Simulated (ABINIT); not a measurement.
# Sn: geometry relaxation (part 1 of 3)

- system: Sn (I4₁/amd, 2 atoms in the cell)
- method: Kohn-Sham DFT of a periodic cell, LDA, JTH PAW LDA v2.0 sp, no spin polarisation (ABINIT 10.8.3)

The structure derives from a Materials Project entry.

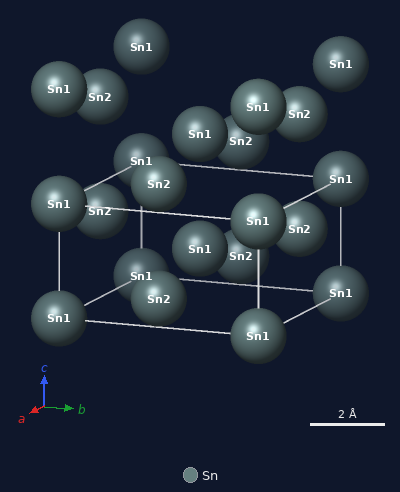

The input geometry (spheres-only view of the cell 2 times as large as that of the calculation, set on its symmetry axes, repeated 1 × 1 × 2, seen slightly off an axis; atoms are numbered from 1 in the order of the input).

## Input
```
pp_dirpath "./"
pseudos "Sn.LDA_PW-JTH_sp.xml"

acell 3*1.0
rprim
    -5.5560602284     5.5560602284     3.0222427496
     5.5560602284    -5.5560602284     3.0222427496
     5.5560602284     5.5560602284    -3.0222427496
ntypat 1
znucl 50
natom 2
typat 1 1
xcart
     0.0000000000     0.0000000000     0.0000000000
     0.0000000000     5.5560602284     1.5111213748
chkprim 0
chksymtnons 0
tolsym 1.0e-6

ecut 15.0
pawecutdg 30.0

kptopt 1
ngkpt 9 9 9
nshiftk 1
shiftk 0.0 0.0 0.0

ixc 7

nband 8
occopt 3
tsmear 0.00183747

nstep 100
tolvrs 1.0e-9

iomode 3
prtwf 0
prtden 0
prteig 0
prtebands 0
enunit 2

ionmov 2
ntime 60
tolmxf 5.0e-5
optcell 2
dilatmx 1.08
ecutsm 0.5
strtarget 3*-3.398931e-05 3*0.0
```

Run on 1 thread of Arm Neoverse V2, 24 GiB of memory available, shared host.

Run as:
```bash
abinit run.abi > log 2>&1
```

## The program's output
```
.Version 10.8.3 of ABINIT
 Symmetries : space group I4_1/a m d (#141); Bravais tI (body-center tetrag.)
================================================================================
 Values of the parameters that define the memory need of the present run
     intxc =       0    ionmov =       2      iscf =      17    lmnmax =      13
     lnmax =       5     mgfft =      32  mpssoang =       3    mqgrid =    3001
     natom =       2  nloc_mem =       2    nspden =       1   nspinor =       1
    nsppol =       1      nsym =      16    n1xccc =       1    ntypat =       1
    occopt =       3   xclevel =       1
       mpw =        1324          nfft =       32768          nkpt =          75
 PAW method is used; the additional fine FFT grid is defined by:
   mgfftf=        48    nfftf =    110592
================================================================================
================================================================================

--------------------------------------------------------------------------------
------------- Echo of variables that govern the present computation ------------
--------------------------------------------------------------------------------
 -outvars: echo values of preprocessed input variables --------
            acell      1.0000000000E+00  1.0000000000E+00  1.0000000000E+00 Bohr
              amu      1.18710000E+02
          chkprim           0
      chksymtnons           0
          dilatmx      1.08000000E+00
             ecut      1.50000000E+01 Hartree
           ecutsm      5.00000000E-01 Hartree
           enunit           2
           ionmov           2
                       outvar_i_n : Printing only first  50 k-points.
              ixc           7
                       outvar_i_n : Printing only first  50 k-points.
         kptrlatt        9    0    0      0    9    0      0    0    9
          kptrlen      5.44003695E+01
            natom           2
            nband           8
            ngfft          32      32      32
          ngfftdg          48      48      48
             nkpt          75
            nstep         100
             nsym          16
            ntime          60
           ntypat           1
                       prtocc : prtvol=0, do not print more k-points.
           occopt           3
          optcell           2
        pawecutdg      3.00000000E+01 Hartree
           prtden           0
        prtebands           0
           prteig           0
            prtwf           0
            rprim     -5.5560602284E+00  5.5560602284E+00  3.0222427496E+00
                       5.5560602284E+00 -5.5560602284E+00  3.0222427496E+00
                       5.5560602284E+00  5.5560602284E+00 -3.0222427496E+00
          spgroup         141
        strtarget     -3.39893100E-05 -3.39893100E-05 -3.39893100E-05
                       0.00000000E+00  0.00000000E+00  0.00000000E+00
           tolsym      1.00000000E-06
           tolvrs      1.00000000E-09
           tsmear      1.83747000E-03 Hartree
            typat      1  1
           useylm           1
                       outvars : Printing only first  50 k-points.
           xangst      0.0000000000E+00  0.0000000000E+00  0.0000000000E+00
                       7.1791307958E-17  2.9401404533E+00  7.9965099391E-01
            xcart      0.0000000000E+00  0.0000000000E+00  0.0000000000E+00
                       1.3566591026E-16  5.5560602284E+00  1.5111213748E+00
             xred      0.0000000000E+00  0.0000000000E+00  0.0000000000E+00
                       7.5000000000E-01  2.5000000000E-01  5.0000000000E-01
            znucl       50.00000

================================================================================

 chkinp: Checking input parameters for consistency.

================================================================================
== DATASET  1 ==================================================================

--- !DatasetInfo
iteration_state: {dtset: 1, }
dimensions: {natom: 2, nkpt: 75, mband: 8, nsppol: 1, nspinor: 1, nspden: 1, mpw: 1324, }
cutoff_energies: {ecut:  15.0, pawecutdg:  30.0, }
electrons: {nelect:   8.00000000E+00, charge:   0.00000000E+00, occopt:   3.00000000E+00, tsmear:   1.83747000E-03, }
meta: {optdriver: 0, ionmov: 2, optcell: 2, iscf: 17, paral_kgb: 0, }
...

 Exchange-correlation functional for the present dataset will be:
  LDA: Perdew-Wang 92 LSD fit to Ceperley-Alder data - ixc=7
  J.P.Perdew and Y.Wang, PRB 45, 13244 (1992)

 Real(R)+Recip(G) space primitive vectors, cartesian coordinates (Bohr,Bohr^-1):
 R(1)= -5.5560602  5.5560602  3.0222427  G(1)=  0.0000000  0.0899918  0.1654401
 R(2)=  5.5560602 -5.5560602  3.0222427  G(2)=  0.0899918  0.0000000  0.1654401
 R(3)=  5.5560602  5.5560602 -3.0222427  G(3)=  0.0899918  0.0899918  0.0000000
 Unit cell volume ucvol=  3.7318418E+02 bohr^3
 Angles (23,13,12)=  9.74046863E+01  9.74046863E+01  1.37923144E+02 degrees

 Coarse grid specifications (used for wave-functions):

 getcut: wavevector=  0.0000  0.0000  0.0000  ngfft=  32  32  32
         ecut(hartree)=     17.496   => boxcut(ratio)=   2.01884

 Fine grid specifications (used for densities):

 getcut: wavevector=  0.0000  0.0000  0.0000  ngfft=  48  48  48
         ecut(hartree)=     34.992   => boxcut(ratio)=   2.14131

--- Pseudopotential description ------------------------------------------------
- pspini: atom type   1  psp file is ./Sn.LDA_PW-JTH_sp.xml
 Pseudopotential format is: paw10
 basis_size (lnmax)=  5 (lmn_size= 13), orbitals=   0   0   1   1   2
 Spheres core radius: rc_sph= 2.70161971
 Shapefunction is SIN type: shapef(r)=[sin(pi*r/rshp)/(pi*r/rshp)]**2
 Radius for shape functions =  2.11181860
 Compensation charge density is not taken into account in XC energy/potential

   4.27795916E+02                                ecore*ucvol(ha*bohr**3)
--------------------------------------------------------------------------------

================================================================================

=== [ionmov= 2] Broyden-Fletcher-Goldfarb-Shanno method (forces)
================================================================================

--- Iteration: ( 1/60) Internal Cycle: (1/1)
--------------------------------------------------------------------------------

---SELF-CONSISTENT-FIELD CONVERGENCE--------------------------------------------

--- !BeginCycle
iteration_state: {dtset: 1, itime: 1, icycle: 1, }
solver: {iscf: 17, nstep: 100, nline: 4, wfoptalg: 10, }
tolerances: {tolvrs: 1.00E-09, }
...

     iter   Etot(hartree)      deltaE(h)  residm     nres2
 ETOT  1  -7.3310489375171    -7.331E+00 4.179E-02 3.943E-01
 ETOT  2  -7.3547744093393    -2.373E-02 4.219E-04 5.084E-02
 ETOT  3  -7.3546296413160     1.448E-04 9.232E-05 1.381E-03
 ETOT  4  -7.3546267982885     2.843E-06 2.573E-04 5.723E-05
 ETOT  5  -7.3546265306630     2.676E-07 7.965E-05 5.706E-07
 ETOT  6  -7.3546265063521     2.431E-08 8.337E-05 3.021E-08
 ETOT  7  -7.3546265063195     3.258E-11 4.446E-05 1.440E-09
 ETOT  8  -7.3546265063179     1.619E-12 5.669E-05 4.745E-11

 At SCF step    8       nres2   =  4.74E-11 < tolvrs=  1.00E-09 =>converged.

 Cartesian components of stress tensor (hartree/bohr^3)
  sigma(1 1)=  9.13568769E-05  sigma(3 2)=  0.00000000E+00
  sigma(2 2)=  9.13568769E-05  sigma(3 1)=  0.00000000E+00
  sigma(3 3)=  1.03561870E-04  sigma(2 1)=  0.00000000E+00

--- !ResultsGS
iteration_state: {dtset: 1, itime: 1, icycle: 1, }
comment   : Summary of ground state results
lattice_vectors:
- [ -5.5560602,   5.5560602,   3.0222427, ]
- [  5.5560602,  -5.5560602,   3.0222427, ]
- [  5.5560602,   5.5560602,  -3.0222427, ]
lattice_lengths: [   8.41864,    8.41864,    8.41864, ]
lattice_angles: [ 97.405,  97.405, 137.923, ] # degrees, (23, 13, 12)
lattice_volume:   3.7318418E+02
convergence: {deltae:  1.619E-12, res2:  4.745E-11, residm:  5.669E-05, diffor: null, }
etotal    :  -7.35462651E+00
entropy   :   0.00000000E+00
fermie    :   7.13803174E-02
cartesian_stress_tensor: # hartree/bohr^3
- [  9.13568769E-05,   0.00000000E+00,   0.00000000E+00, ]
- [  0.00000000E+00,   9.13568769E-05,   0.00000000E+00, ]
- [  0.00000000E+00,   0.00000000E+00,   1.03561870E-04, ]
pressure_GPa:  -2.8075E+00
xred      :
- [  0.0000E+00,   0.0000E+00,   0.0000E+00, Sn]
- [  7.5000E-01,   2.5000E-01,   5.0000E-01, Sn]
cartesian_forces: # hartree/bohr
- [ -1.85996505E-29,   2.12973098E-31,  -3.91527569E-31, ]
- [  1.85996505E-29,  -2.12973098E-31,   3.91527569E-31, ]
force_length_stats: {min:   1.86049900E-29, max:   1.86049900E-29, mean:   1.86049900E-29, }
...

 Integrated electronic density in atomic spheres:
 ------------------------------------------------
 Atom  Sphere_radius  Integrated_density
    1        2.70162          2.43818266
    2        2.70162          2.43818266

---OUTPUT-----------------------------------------------------------------------

 Cartesian coordinates (xcart) [bohr]
  0.00000000000000E+00  0.00000000000000E+00  0.00000000000000E+00
  1.35665910261373E-16  5.55606022840000E+00  1.51112137480000E+00
 Reduced coordinates (xred)
  0.00000000000000E+00  0.00000000000000E+00  0.00000000000000E+00
  7.50000000000000E-01  2.50000000000000E-01  5.00000000000000E-01
 Cartesian forces (fcart) [Ha/bohr]; max,rms= 1.85997E-29 1.07416E-29 (free atoms)
 -1.85996505321743E-29  2.12973097696652E-31 -3.91527569381425E-31
  1.85996505321743E-29 -2.12973097696652E-31  3.91527569381425E-31
 Gradient of E wrt nuclear positions in reduced coordinates (gred)
 -1.03340778583953E-28  1.05707361299616E-28  1.00974195868289E-28
  1.03340778583953E-28 -1.05707361299616E-28 -1.00974195868289E-28
 Scale of Primitive Cell (acell) [bohr]
  1.00000000000000E+00  1.00000000000000E+00  1.00000000000000E+00
 Real space primitive translations (rprimd) [bohr]
 -5.55606022840000E+00  5.55606022840000E+00  3.02224274960000E+00
  5.55606022840000E+00 -5.55606022840000E+00  3.02224274960000E+00
  5.55606022840000E+00  5.55606022840000E+00 -3.02224274960000E+00
 Unitary Cell Volume (ucvol) [Bohr^3]=  3.73184180533838E+02
 Angles (23,13,12)= [degrees]
  9.74046863286494E+01  9.74046863286494E+01  1.37923143533570E+02
 Lengths [Bohr]
  8.41864370078258E+00  8.41864370078258E+00  8.41864370078258E+00
 Stress tensor in cartesian coordinates (strten) [Ha/bohr^3]
  9.13568768953505E-05  0.00000000000000E+00  0.00000000000000E+00
  0.00000000000000E+00  9.13568768953505E-05  0.00000000000000E+00
  0.00000000000000E+00  0.00000000000000E+00  1.03561870233414E-04
 Total energy (etotal) [Ha]= -7.35462650631790E+00

--- Iteration: ( 2/60) Internal Cycle: (1/1)
--------------------------------------------------------------------------------

---SELF-CONSISTENT-FIELD CONVERGENCE--------------------------------------------

--- !BeginCycle
iteration_state: {dtset: 1, itime: 2, icycle: 1, }
solver: {iscf: 17, nstep: 100, nline: 4, wfoptalg: 10, }
tolerances: {tolvrs: 1.00E-09, }
...

     iter   Etot(hartree)      deltaE(h)  residm     nres2
 ETOT  1  -7.3549526971869    -7.355E+00 6.505E-02 9.627E-03
 ETOT  2  -7.3550038694341    -5.117E-05 9.239E-04 6.303E-04
 ETOT  3  -7.3550006672067     3.202E-06 2.504E-05 1.238E-04
 ETOT  4  -7.3549997630271     9.042E-07 4.792E-06 8.434E-07
 ETOT  5  -7.3549997585228     4.504E-09 2.297E-06 2.475E-08
 ETOT  6  -7.3549997583790     1.438E-10 1.772E-06 1.649E-09
 ETOT  7  -7.3549997583735     5.508E-12 1.006E-06 3.900E-11

 At SCF step    7       nres2   =  3.90E-11 < tolvrs=  1.00E-09 =>converged.

 Cartesian components of stress tensor (hartree/bohr^3)
  sigma(1 1)=  7.20180565E-05  sigma(3 2)=  0.00000000E+00
  sigma(2 2)=  7.20180565E-05  sigma(3 1)=  0.00000000E+00
  sigma(3 3)=  8.47163138E-05  sigma(2 1)=  0.00000000E+00

--- !ResultsGS
iteration_state: {dtset: 1, itime: 2, icycle: 1, }
comment   : Summary of ground state results
lattice_vectors:
- [ -5.5351673,   5.5351673,   3.0097714, ]
- [  5.5351673,  -5.5351673,   3.0097714, ]
- [  5.5351673,   5.5351673,  -3.0097714, ]
lattice_lengths: [   8.38659,    8.38659,    8.38659, ]
lattice_angles: [ 97.400,  97.400, 137.937, ] # degrees, (23, 13, 12)
lattice_volume:   3.6885443E+02
convergence: {deltae:  5.508E-12, res2:  3.900E-11, residm:  1.006E-06, diffor: null, }
etotal    :  -7.35499976E+00
entropy   :   0.00000000E+00
fermie    :   7.43127663E-02
cartesian_stress_tensor: # hartree/bohr^3
- [  7.20180565E-05,   0.00000000E+00,   0.00000000E+00, ]
- [  0.00000000E+00,   7.20180565E-05,   0.00000000E+00, ]
- [  0.00000000E+00,   0.00000000E+00,   8.47163138E-05, ]
pressure_GPa:  -2.2434E+00
xred      :
- [ -4.5609E-32,  -1.7386E-30,  -1.6547E-30, Sn]
- [  7.5000E-01,   2.5000E-01,   5.0000E-01, Sn]
cartesian_forces: # hartree/bohr
- [  4.56057561E-30,  -2.85035975E-30,  -1.78227962E-29, ]
- [ -4.56057561E-30,   2.85035975E-30,   1.78227962E-29, ]
force_length_stats: {min:   1.86165374E-29, max:   1.86165374E-29, mean:   1.86165374E-29, }
...

 Integrated electronic density in atomic spheres:
 ------------------------------------------------
 Atom  Sphere_radius  Integrated_density
    1        2.70162          2.45043701
    2        2.70162          2.45043701

---OUTPUT-----------------------------------------------------------------------
```
